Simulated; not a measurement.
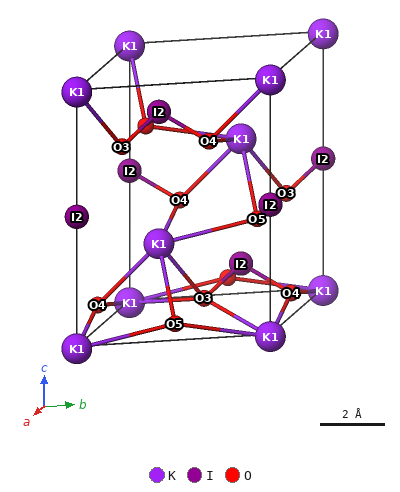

**Figure 1.** The input geometry (ball-and-stick view of the cell 3 times as large as that of the calculation, set on its symmetry axes, seen slightly off an axis; atoms are numbered from 1 in the order of the input). An atom can appear more than once, as a periodic image.

Single-point calculation of KIO$_{3}$

The run: single-point calculation of KIO$_{3}$ (R3m, 5 atoms in the cell). Method and program: DFT, PBE, plane waves, PAW, no spin polarisation.

The structure derives from an entry of the Crystallography Open Database. The geometry comes from this level: PBE. It belongs to a series of runs on one base structure; here: own cell. Figures and captions count atoms from 1; the log counts them from 0 in places.

Input:
```yaml
crystal:
  lattice:
    - [3.149016377, 1.818085453, 2.7717669105]
    - [-3.149016377, 1.818085453, 2.7717669105]
    - [0.0, -3.6361709059, 2.7717669105]
  atoms:
    - { symbol: K, position: [-0.0092334914, -0.0092334914, -0.0092334914] }
    - { symbol: I, position: [0.5047813565, 0.5047813565, 0.5047813565] }
    - { symbol: O, position: [0.5529481132, 0.1034559084, 0.5529481132] }
    - { symbol: O, position: [0.5529481132, 0.5529481132, 0.1034559084] }
    - { symbol: O, position: [0.1034559084, 0.5529481132, 0.5529481132] }
kpoints:
  mp_grid: { grid: [6, 6, 6] }
hamiltonian:
  xc: pbe
scf:
  occupations: { method: fixed }
  n_extra_bands: 5
output:
  forces: true
  stress: true
  eigenvalues: true
```

Hardware: 2 threads of Arm Neoverse V2, 24 GiB of memory available, shared host.

Launched with:
```bash
dft run input.yaml --threads 2 --pin off --max-ram 3686MiB --backend cpu --events-out ev --progress --plain --runs-dir out
```

The program's output:
```
scf.n_extra_bands = 5 over 22 filled bands (N_el = 44.0): the run solves 27 bands
Engine: dft, aarch64-unknown-linux-gnu
Pseudopotentials: kind: paw
Pseudopotential: K, paw, valence charge 9, recommended cutoff 420 eV (normal), K.paw
Pseudopotential: I, paw, valence charge 17, recommended cutoff 420 eV (normal), I.paw
Pseudopotential: O, paw, valence charge 6, recommended cutoff 420 eV (normal), O.paw
Functional definition: PBE
  parameter kappa = 0.804
  parameter beta = 0.06672455060314922
  exchange = pbe_x(kappa = kappa, mu = beta*pi^2/3)
  correlation = pbe_c(beta = beta)
Crystal: 5 atoms, lattice volume = 95.213 Å³
Basis set: ecut = 420 eV, 1893 PW (Γ), exchange–correlation on 64×64×64 points (8 copies of the dense FFT grid, shifted against one another)
Bands: 27, of which v1, the nominal top of the filled ones, is band 22 counted from 1 (21 counted from 0)
Symmetry: 6 space group operations
Space group: R3m (ITA 160), of the structure as read, at distance tolerance 4.6e-5 Å
k-points: 32 of 216 (time reversal used)
Non-local potential: K, projectors of the file, l = 0: 3, l = 1: 2, l = 2: 2
Non-local potential: I, projectors of the file, l = 0: 2, l = 1: 2, l = 2: 2, l = 3: 2
Non-local potential: O, projectors of the file, l = 0: 2, l = 1: 2, l = 2: 1
PAW form: soft (Blöchl's): semilocal exchange-correlation on the pseudo side does not see the compensation charge
PAW one-centre angular grid: K, 110 points (default); XC on 64 Gauss nodes
PAW one-centre angular grid: I, 590 points (default); XC on 64 Gauss nodes
PAW one-centre angular grid: O, 110 points (default); XC on 64 Gauss nodes
Initial density: superposition of atomic densities (neutral atoms: chi_scale 0, normalization atom), corrected by the library's trained network
Initial wavefunctions: pseudopotential atomic-orbital guess
Functional: x = pbe(κ = 0.804, μ = 0.2195149727645171), c = pbe(β = 0.06672455060314922)
SCF iter   1: F=—  HF=-10750.173876 eV  |F-HF|=—  |Δ(HF+E_count)|=         —  Δρ=2.63e-3  dr2=2.95e-3  ethr=1.77e-3  ⟨swp⟩=5.0  Hψ=4087  notcnv=0  defer=84
preconditioner: auto → Resta (q_TF=auto, 2.399 Å⁻¹)  ε∞=3.5  [insulator: Δε(μ)=2.591 eV  Ē_g=13.694 eV  n_scr=20 (ndim 8)  ℏωp=21.5 eV  f_vac=0.123  ε∞_Penn≈3.5]
SCF iter   2: F=—  HF=-10750.173695 eV  |F-HF|=—  |Δ(HF+E_count)|=   1.81e-4  Δρ=1.30e-3  dr2=6.16e-4  ethr=6.71e-6  ⟨swp⟩=3.0  Hψ=1948  notcnv=0  defer=95
SCF iter   3: F=—  HF=-10750.174204 eV  |F-HF|=—  |Δ(HF+E_count)|=   5.09e-4  Δρ=4.58e-4  dr2=1.25e-4  ethr=1.40e-6  ⟨swp⟩=2.7  Hψ=1534  notcnv=0  defer=94
SCF iter   4: F=—  HF=-10750.174281 eV  |F-HF|=—  |Δ(HF+E_count)|=   7.64e-5  Δρ=1.20e-4  dr2=1.34e-5  ethr=2.83e-7  ⟨swp⟩=2.0  Hψ=1201  notcnv=0  defer=95
SCF iter   5: F=—  HF=-10750.174368 eV  |F-HF|=—  |Δ(HF+E_count)|=   8.69e-5  Δρ=4.48e-5  dr2=2.21e-6  ethr=3.05e-8  ⟨swp⟩=2.2  Hψ=1279  notcnv=0  defer=94
SCF iter   6: F=—  HF=-10750.174371 eV  |F-HF|=—  |Δ(HF+E_count)|=   2.84e-6  Δρ=1.27e-5  dr2=2.06e-7  ethr=5.02e-9  ⟨swp⟩=2.0  Hψ=1227  notcnv=0  defer=94
SCF iter   7: F=-10750.174371 eV  HF=-10750.174371 eV  |F-HF|=7.33e-9  |Δ(HF+E_count)|=   2.79e-7  Δρ=3.13e-6  dr2=8.62e-9  ethr=2.27e-10  ⟨swp⟩=13.4  Hψ=5293  notcnv=0
SCF 1 converged in 7 iterations: F = -10750.174371 eV  dr2 = 8.62e-9
  greatest PAW one-centre occupation: 0.999 electrons in one spin orbital (limit 2), on the I atom at site 1 (counted from 0), in its partial waves of l = 2
SCF converged after 7 iterations
Free energy (F): -10750.174371 eV
Harris-Foulkes:  -10750.174371 eV  (|F-HF|=7.33e-9)
Internal energy: -10750.174371 eV  (E = F + TS)
E sigma→0 (E₀):  -10750.174371 eV
Fermi energy:    4.587189 eV
--- Per-component energies (eV) ---
  E_band       = -572.918205
  E_kinetic    = 968.029481
  E_local      = -4066.306060  (includes V_loc(G=0)·N_el)
  E_nonlocal   = 65.026075
  E_hartree    = 1792.432241
  E_xc         = -484.724594
  E_vxc        = -576.006320  (∫ρ·V_xc dr)
  E_paw        = -6070.005537  (= ΣΔE_a)
  E_vpaw       = -548.532590  (= ΣTr[D̂ρ^β])
  E_aug_tail   = 0.007321  (compensation charges beyond the density's cutoff)
  E_ewald      = -2954.633297
  E_smearing   = -0.000000  (= −TS)
  E_closure    = 0.000000  (closes the sum)
  Σ components = -10750.174371   (vs F -10750.174371, Δ=0.00e0)
--- Forces (eV/Å), atoms counted from 1 ---
  atom   1  K     -0.00000000     0.00000000     0.00004328
  atom   2  I      0.00000000    -0.00000000    -0.00479646
  atom   3  O      0.00046447    -0.00026816     0.00157225
  atom   4  O     -0.00000000     0.00053632     0.00157225
  atom   5  O     -0.00046447    -0.00026816     0.00157225
  max |Σ_I F_I| component: 3.64e-5 eV/Å
--- Stress (GPa, compression-positive) ---
       -0.005464       0.000000       0.000000
        0.000000      -0.005464       0.000000
       -0.000000       0.000000       0.017096
  P = ⅓ Tr σ = 0.0021 GPa (0.021 kbar)
--- Band table (eV; the first three rows and the last of 32) ---
  k-point 0: bands = ["-42.4678", "-42.4678", "-42.3625", "-42.3625", "-42.3173", "-23.6624", "-15.3927", "-12.5347", "-12.5347", "-7.1536", "-7.1306", "-7.1306", "-5.0914", "-1.3982", "-1.3982", "-1.1871", "2.8799", "2.8799", "3.1555", "3.1910", "3.1910", "3.4753", "9.3779", "10.9354", "10.9354", "11.4075", "12.2021"]
  k-point 1: bands = ["-42.4678", "-42.4677", "-42.3625", "-42.3625", "-42.3173", "-23.6617", "-15.3594", "-12.5874", "-12.5327", "-7.1565", "-7.1315", "-7.1306", "-5.3059", "-1.4592", "-1.3722", "-0.6327", "2.8145", "2.8190", "3.0056", "3.1791", "3.3238", "3.4522", "9.5614", "10.4797", "10.8278", "11.3970", "12.3130"]
  k-point 2: bands = ["-42.4678", "-42.4676", "-42.3625", "-42.3624", "-42.3173", "-23.6602", "-15.2888", "-12.6970", "-12.5288", "-7.1651", "-7.1332", "-7.1314", "-5.6424", "-1.4243", "-1.3187", "0.2533", "2.6646", "2.7035", "3.0100", "3.1563", "3.3870", "3.3965", "9.1318", "10.3755", "10.6552", "11.5040", "12.5844"]
  k-point 31: bands = ["-42.4675", "-42.4675", "-42.3623", "-42.3623", "-42.3173", "-23.6549", "-14.9634", "-12.7860", "-12.7860", "-7.3891", "-7.1804", "-7.1804", "-7.0186", "0.4674", "0.4674", "0.5062", "2.1246", "2.1246", "3.5551", "3.5551", "3.8695", "4.5872", "7.1848", "7.1848", "8.2801", "12.2193", "13.8036"]
```

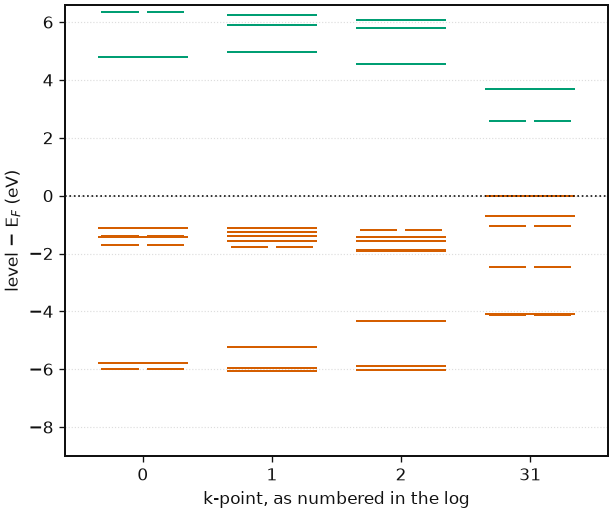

**Figure 2.** Kohn–Sham levels near the Fermi level (dotted) at the few k-points that the log prints; levels within 0.02 eV of each other stand side by side. Among these points the highest filled and lowest empty levels are 2.60 eV apart, which is the gap on the mesh.

Summary:

| quantity | value |
| --- | --- |
| outcome | converged |
| space group (tolerance 0.01 Å) | R3m (160) |
| electrons treated | 44 |
| free energy | −10750.1744 eV |
| Fermi energy | 4.587 eV |
| gap on the k-point mesh | 2.60 eV |
| pressure | 0.00 GPa |
| largest force (length of the vector) | 0.005 eV/Å |
| wall time | 3.2 s (CPU time 6.3 s) |
| peak memory | 0.34 GiB |
